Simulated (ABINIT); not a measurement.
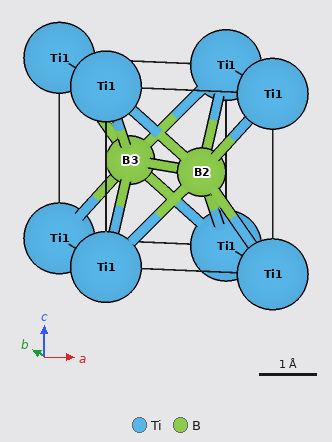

Fig. 1: The input geometry (ball-and-stick view of the cell of the calculation, seen slightly off an axis; atoms are numbered from 1 in the order of the input). An atom can appear more than once, as a periodic image. Near neighbours in the periodic cell (some may lie outside the picture): Ti has 12 B at 2.38 Å; B has 3 B at 1.75 Å and 6 Ti at 2.38 Å.

# Geometry relaxation, with input and output: TiB$_{2}$ (part 1 of 2)

The run: geometry relaxation of TiB$_{2}$ (P6/mmm, 3 atoms in the cell). Method and program: Kohn-Sham DFT of a periodic cell, PBE, JTH PAW PBE v2.0, no spin polarisation (ABINIT 10.8.3).

The structure derives from an entry of the Crystallography Open Database.

## Input
```
pp_dirpath "./"
pseudos "Ti.GGA_PBE-JTH.xml, B.GGA_PBE-JTH.xml"

acell 3.0292 3.0292 3.2284 Angstrom
rprim
     1.0000000000     0.0000000000     0.0000000000
    -0.5000000000     0.8660254038     0.0000000000
     0.0000000000     0.0000000000     1.0000000000
ntypat 2
znucl 22 5
natom 3
typat 1 2 2
xred
     0.0000000000     0.0000000000     0.0000000000
     0.6666666667     0.3333333333     0.5000000000
     0.3333333333     0.6666666667     0.5000000000
chkprim 0
chksymtnons 0
tolsym 1.0e-6

ecut 15.0
pawecutdg 30.0
pawxcdev 0
pawovlp -1

kptopt 1
ngkpt 10 10 8
nshiftk 1
shiftk 0.0 0.0 0.0

ixc 11

nband 13
occopt 3
tsmear 0.05 eV

nstep 100
tolvrs 1.0e-9

iomode 3
prtwf 0
prtden 0
prteig 0
prtebands 0

ionmov 22
ntime 60
tolmxf 5.0e-5
optcell 2
dilatmx 1.08
ecutsm 0.5
```

Machine: 1 thread of Arm Neoverse V1, 24 GiB of memory available, shared host.

Launch command:
```bash
abinit run.abi > log 2>&1
```

## The program's output
```
.Version 10.8.3 of ABINIT
 Symmetries : space group P6/m m m (#191); Bravais hP (primitive hexag.)
================================================================================
 Values of the parameters that define the memory need of the present run
     intxc =       0    ionmov =      22      iscf =      17    lmnmax =      18
     lnmax =       6     mgfft =      24  mpssoang =       3    mqgrid =    3001
     natom =       3  nloc_mem =       2    nspden =       1   nspinor =       1
    nsppol =       1      nsym =      24    n1xccc =       1    ntypat =       2
    occopt =       3   xclevel =       2
       mpw =         624          nfft =       13824          nkpt =          70
 PAW method is used; the additional fine FFT grid is defined by:
   mgfftf=        36    nfftf =     36864
================================================================================
================================================================================

--------------------------------------------------------------------------------
------------- Echo of variables that govern the present computation ------------
--------------------------------------------------------------------------------
 -outvars: echo values of preprocessed input variables --------
            acell      5.7243583806E+00  5.7243583806E+00  6.1007918249E+00 Bohr
              amu      4.78800000E+01  1.08110000E+01
          chkprim           0
      chksymtnons           0
          dilatmx      1.08000000E+00
             ecut      1.50000000E+01 Hartree
           ecutsm      5.00000000E-01 Hartree
           ionmov          22
                       outvar_i_n : Printing only first  50 k-points.
              ixc          11
                       outvar_i_n : Printing only first  50 k-points.
         kptrlatt       10    0    0      0   10    0      0    0    8
          kptrlen      4.88063346E+01
            natom           3
            nband          13
            ngfft          24      24      24
          ngfftdg          32      32      36
             nkpt          70
            nstep         100
             nsym          24
            ntime          60
           ntypat           2
                       prtocc : prtvol=0, do not print more k-points.
           occopt           3
          optcell           2
        pawecutdg      3.00000000E+01 Hartree
          pawovlp     -1.0000000000E+00
         pawxcdev           0
           prtden           0
        prtebands           0
           prteig           0
            prtwf           0
            rprim      1.0000000000E+00  0.0000000000E+00  0.0000000000E+00
                      -5.0000000000E-01  8.6602540380E-01  0.0000000000E+00
                       0.0000000000E+00  0.0000000000E+00  1.0000000000E+00
          spgroup         191
           tolsym      1.00000000E-06
           tolvrs      1.00000000E-09
           tsmear      1.83746611E-03 Hartree
            typat      1  2  2
           useylm           1
                       outvars : Printing only first  50 k-points.
           xangst      0.0000000000E+00  0.0000000000E+00  0.0000000000E+00
                       1.5146000000E+00  8.7445471773E-01  1.6142000000E+00
                      -3.9857384438E-17  1.7489094355E+00  1.6142000000E+00
            xcart      0.0000000000E+00  0.0000000000E+00  0.0000000000E+00
                       2.8621791903E+00  1.6524799260E+00  3.0503959124E+00
                      -7.5319540682E-17  3.3049598520E+00  3.0503959124E+00
             xred      0.0000000000E+00  0.0000000000E+00  0.0000000000E+00
                       6.6666666667E-01  3.3333333333E-01  5.0000000000E-01
                       3.3333333333E-01  6.6666666667E-01  5.0000000000E-01
            znucl       22.00000    5.00000

================================================================================

 chkinp: Checking input parameters for consistency.

================================================================================
== DATASET  1 ==================================================================

--- !DatasetInfo
iteration_state: {dtset: 1, }
dimensions: {natom: 3, nkpt: 70, mband: 13, nsppol: 1, nspinor: 1, nspden: 1, mpw: 624, }
cutoff_energies: {ecut:  15.0, pawecutdg:  30.0, }
electrons: {nelect:   1.80000000E+01, charge:   0.00000000E+00, occopt:   3.00000000E+00, tsmear:   1.83746611E-03, }
meta: {optdriver: 0, ionmov: 22, optcell: 2, iscf: 17, paral_kgb: 0, }
...

 Exchange-correlation functional for the present dataset will be:
  GGA: Perdew-Burke-Ernzerhof functional - ixc=11
  J.P.Perdew, K.Burke, M.Ernzerhof, PRL 77, 3865 (1996)

 Real(R)+Recip(G) space primitive vectors, cartesian coordinates (Bohr,Bohr^-1):
 R(1)=  5.7243584  0.0000000  0.0000000  G(1)=  0.1746921  0.1008585  0.0000000
 R(2)= -2.8621792  4.9574398  0.0000000  G(2)=  0.0000000  0.2017170  0.0000000
 R(3)=  0.0000000  0.0000000  6.1007918  G(3)=  0.0000000  0.0000000  0.1639131
 Unit cell volume ucvol=  1.7312926E+02 bohr^3
 Angles (23,13,12)=  9.00000000E+01  9.00000000E+01  1.20000000E+02 degrees

 Coarse grid specifications (used for wave-functions):

 getcut: wavevector=  0.0000  0.0000  0.0000  ngfft=  24  24  24
         ecut(hartree)=     17.496   => boxcut(ratio)=   2.08925

 Fine grid specifications (used for densities):

 getcut: wavevector=  0.0000  0.0000  0.0000  ngfft=  32  32  36
         ecut(hartree)=     34.992   => boxcut(ratio)=   2.09930

--- Pseudopotential description ------------------------------------------------
- pspini: atom type   1  psp file is ./Ti.GGA_PBE-JTH.xml
 Pseudopotential format is: paw10
 basis_size (lnmax)=  6 (lmn_size= 18), orbitals=   0   0   1   1   2   2
 Spheres core radius: rc_sph= 2.30802695
 Shapefunction is BESSEL type: shapef(r,l)=aa(1,l)*jl(q(1,l)*r)+aa(2,l)*jl(q(2,l)*r)
 Radius for shape functions =  2.01037111
 Compensation charge density is not taken into account in XC energy/potential

- pspini: atom type   2  psp file is ./B.GGA_PBE-JTH.xml
 Pseudopotential format is: paw10
 basis_size (lnmax)=  4 (lmn_size=  8), orbitals=   0   0   1   1
 Spheres core radius: rc_sph= 1.70616958
 Shapefunction is SIN type: shapef(r)=[sin(pi*r/rshp)/(pi*r/rshp)]**2
 Radius for shape functions =  1.40269776
 Compensation charge density is not taken into account in XC energy/potential

   6.09945348E+02                                ecore*ucvol(ha*bohr**3)
--------------------------------------------------------------------------------

================================================================================

=== [ionmov=22] Limited-memory Broyden-Fletcher-Goldfarb-Shanno method
================================================================================

--- Iteration: ( 1/60) Internal Cycle: (1/1)
--------------------------------------------------------------------------------

---SELF-CONSISTENT-FIELD CONVERGENCE--------------------------------------------

--- !BeginCycle
iteration_state: {dtset: 1, itime: 1, icycle: 1, }
solver: {iscf: 17, nstep: 100, nline: 4, wfoptalg: 10, }
tolerances: {tolvrs: 1.00E-09, }
...

     iter   Etot(hartree)      deltaE(h)  residm     nres2
 ETOT  1  -63.521858414711    -6.352E+01 5.028E+00 1.914E+01
 ETOT  2  -64.488467616623    -9.666E-01 2.178E-01 4.986E-01
 ETOT  3  -64.489696519157    -1.229E-03 5.727E-02 8.127E-02
 ETOT  4  -64.490097623960    -4.011E-04 3.165E-02 7.971E-02
 ETOT  5  -64.489867410883     2.302E-04 7.850E-03 4.073E-04
 ETOT  6  -64.489879401071    -1.199E-05 2.903E-03 1.162E-04
 ETOT  7  -64.489879196812     2.043E-07 1.076E-03 3.938E-05
 ETOT  8  -64.489879058996     1.378E-07 2.652E-03 1.529E-06
 ETOT  9  -64.489879057900     1.096E-09 3.455E-04 1.674E-07
 ETOT 10  -64.489879058235    -3.348E-10 4.130E-04 2.306E-08
 ETOT 11  -64.489879058189     4.594E-11 1.008E-04 5.910E-09
 ETOT 12  -64.489879058166     2.353E-11 7.076E-05 2.318E-11

 At SCF step   12       nres2   =  2.32E-11 < tolvrs=  1.00E-09 =>converged.

 Cartesian components of stress tensor (hartree/bohr^3)
  sigma(1 1)= -3.74893721E-05  sigma(3 2)=  0.00000000E+00
  sigma(2 2)= -3.74893728E-05  sigma(3 1)=  0.00000000E+00
  sigma(3 3)= -2.12057713E-05  sigma(2 1)=  0.00000000E+00

--- !ResultsGS
iteration_state: {dtset: 1, itime: 1, icycle: 1, }
comment   : Summary of ground state results
lattice_vectors:
- [  5.7243584,   0.0000000,   0.0000000, ]
- [ -2.8621792,   4.9574398,   0.0000000, ]
- [  0.0000000,   0.0000000,   6.1007918, ]
lattice_lengths: [   5.72436,    5.72436,    6.10079, ]
lattice_angles: [ 90.000,  90.000, 120.000, ] # degrees, (23, 13, 12)
lattice_volume:   1.7312926E+02
convergence: {deltae:  2.353E-11, res2:  2.318E-11, residm:  7.076E-05, diffor: null, }
etotal    :  -6.44898791E+01
entropy   :   0.00000000E+00
fermie    :   3.65383462E-01
cartesian_stress_tensor: # hartree/bohr^3
- [ -3.74893721E-05,   0.00000000E+00,   0.00000000E+00, ]
- [  0.00000000E+00,  -3.74893728E-05,   0.00000000E+00, ]
- [  0.00000000E+00,   0.00000000E+00,  -2.12057713E-05, ]
pressure_GPa:   9.4328E-01
xred      :
- [  0.0000E+00,   0.0000E+00,   0.0000E+00, Ti]
- [  6.6667E-01,   3.3333E-01,   5.0000E-01,  B]
- [  3.3333E-01,   6.6667E-01,   5.0000E-01,  B]
cartesian_forces: # hartree/bohr
- [ -0.00000000E+00,  -0.00000000E+00,  -0.00000000E+00, ]
- [ -2.35191880E-29,  -4.07364286E-29,  -0.00000000E+00, ]
- [  2.35191880E-29,   4.07364286E-29,  -0.00000000E+00, ]
force_length_stats: {min:   0.00000000E+00, max:   4.70383761E-29, mean:   3.13589174E-29, }
...

 Integrated electronic density in atomic spheres:
 ------------------------------------------------
 Atom  Sphere_radius  Integrated_density
    1        2.30803         10.37519295
    2        1.70617          1.94344759
    3        1.70617          1.94344759

---OUTPUT-----------------------------------------------------------------------

 Cartesian coordinates (xcart) [bohr]
  0.00000000000000E+00  0.00000000000000E+00  0.00000000000000E+00
  2.86217919029993E+00  1.65247992601830E+00  3.05039591244034E+00
 -7.53195406821648E-17  3.30495985203660E+00  3.05039591244034E+00
 Reduced coordinates (xred)
  0.00000000000000E+00  0.00000000000000E+00  0.00000000000000E+00
  6.66666666666666E-01  3.33333333333333E-01  5.00000000000000E-01
  3.33333333333333E-01  6.66666666666666E-01  5.00000000000000E-01
 Cartesian forces (fcart) [Ha/bohr]; max,rms= 4.07364E-29 2.21741E-29 (free atoms)
 -0.00000000000000E+00 -0.00000000000000E+00 -0.00000000000000E+00
 -2.35191880393085E-29 -4.07364286361165E-29 -0.00000000000000E+00
  2.35191880393085E-29  4.07364286361165E-29 -0.00000000000000E+00
 Gradient of E wrt nuclear positions in reduced coordinates (gred)
  0.00000000000000E+00 -0.00000000000000E+00  0.00000000000000E+00
  1.34632261157719E-28  1.34632261157719E-28  0.00000000000000E+00
 -1.34632261157719E-28 -1.34632261157719E-28 -0.00000000000000E+00
 Scale of Primitive Cell (acell) [bohr]
  5.72435838059985E+00  5.72435838059985E+00  6.10079182488068E+00
 Real space primitive translations (rprimd) [bohr]
  5.72435838059985E+00  0.00000000000000E+00  0.00000000000000E+00
 -2.86217919029993E+00  4.95743977805490E+00  0.00000000000000E+00
  0.00000000000000E+00  0.00000000000000E+00  6.10079182488068E+00
 Unitary Cell Volume (ucvol) [Bohr^3]=  1.73129258367641E+02
 Angles (23,13,12)= [degrees]
  9.00000000000000E+01  9.00000000000000E+01  1.19999999999554E+02
 Lengths [Bohr]
  5.72435838059985E+00  5.72435838067700E+00  6.10079182488068E+00
 Stress tensor in cartesian coordinates (strten) [Ha/bohr^3]
 -3.74893721097717E-05  0.00000000000000E+00  0.00000000000000E+00
  0.00000000000000E+00 -3.74893728397191E-05  0.00000000000000E+00
  0.00000000000000E+00  0.00000000000000E+00 -2.12057712779094E-05
 Total energy (etotal) [Ha]= -6.44898790581657E+01

--- Iteration: ( 2/60) Internal Cycle: (1/1)
--------------------------------------------------------------------------------

---SELF-CONSISTENT-FIELD CONVERGENCE--------------------------------------------

--- !BeginCycle
iteration_state: {dtset: 1, itime: 2, icycle: 1, }
solver: {iscf: 17, nstep: 100, nline: 4, wfoptalg: 10, }
tolerances: {tolvrs: 1.00E-09, }
...

     iter   Etot(hartree)      deltaE(h)  residm     nres2
 ETOT  1  -64.489997886895    -6.449E+01 1.215E-04 3.294E-02
 ETOT  2  -64.489977185511     2.070E-05 7.413E-05 2.516E-02
 ETOT  3  -64.489882829887     9.436E-05 4.836E-05 1.527E-04
 ETOT  4  -64.489887674401    -4.845E-06 7.928E-05 3.211E-05
 ETOT  5  -64.489887614500     5.990E-08 8.070E-06 7.661E-06
 ETOT  6  -64.489887603817     1.068E-08 5.927E-06 3.434E-08
 ETOT  7  -64.489887604546    -7.291E-10 1.021E-05 6.424E-09
 ETOT  8  -64.489887604529     1.697E-11 4.428E-06 5.042E-10

 At SCF step    8       nres2   =  5.04E-10 < tolvrs=  1.00E-09 =>converged.

 Cartesian components of stress tensor (hartree/bohr^3)
  sigma(1 1)= -7.61131594E-06  sigma(3 2)=  0.00000000E+00
  sigma(2 2)= -7.61131667E-06  sigma(3 1)=  0.00000000E+00
  sigma(3 3)= -3.46891682E-06  sigma(2 1)=  0.00000000E+00

--- !ResultsGS
iteration_state: {dtset: 1, itime: 2, icycle: 1, }
comment   : Summary of ground state results
lattice_vectors:
- [  5.7307965,   0.0000000,   0.0000000, ]
- [ -2.8653982,   4.9630153,   0.0000000, ]
- [  0.0000000,   0.0000000,   6.1046730, ]
lattice_lengths: [   5.73080,    5.73080,    6.10467, ]
lattice_angles: [ 90.000,  90.000, 120.000, ] # degrees, (23, 13, 12)
lattice_volume:   1.7362930E+02
convergence: {deltae:  1.697E-11, res2:  5.042E-10, residm:  4.428E-06, diffor: null, }
etotal    :  -6.44898876E+01
entropy   :   0.00000000E+00
fermie    :   3.64209439E-01
cartesian_stress_tensor: # hartree/bohr^3
- [ -7.61131594E-06,   0.00000000E+00,   0.00000000E+00, ]
- [  0.00000000E+00,  -7.61131667E-06,   0.00000000E+00, ]
- [  0.00000000E+00,   0.00000000E+00,  -3.46891682E-06, ]
pressure_GPa:   1.8331E-01
xred      :
- [  0.0000E+00,   0.0000E+00,   0.0000E+00, Ti]
- [  6.6667E-01,   3.3333E-01,   5.0000E-01,  B]
- [  3.3333E-01,   6.6667E-01,   5.0000E-01,  B]
cartesian_forces: # hartree/bohr
- [ -0.00000000E+00,  -0.00000000E+00,  -0.00000000E+00, ]
- [ -2.34927662E-29,  -6.78177744E-29,  -0.00000000E+00, ]
- [  2.34927662E-29,   6.78177744E-29,  -0.00000000E+00, ]
force_length_stats: {min:   0.00000000E+00, max:   7.17715862E-29, mean:   4.78477241E-29, }
...

 Integrated electronic density in atomic spheres:
 ------------------------------------------------
 Atom  Sphere_radius  Integrated_density
    1        2.30803         10.36425769
    2        1.70617          1.94415608
    3        1.70617          1.94415608

---OUTPUT-----------------------------------------------------------------------
```
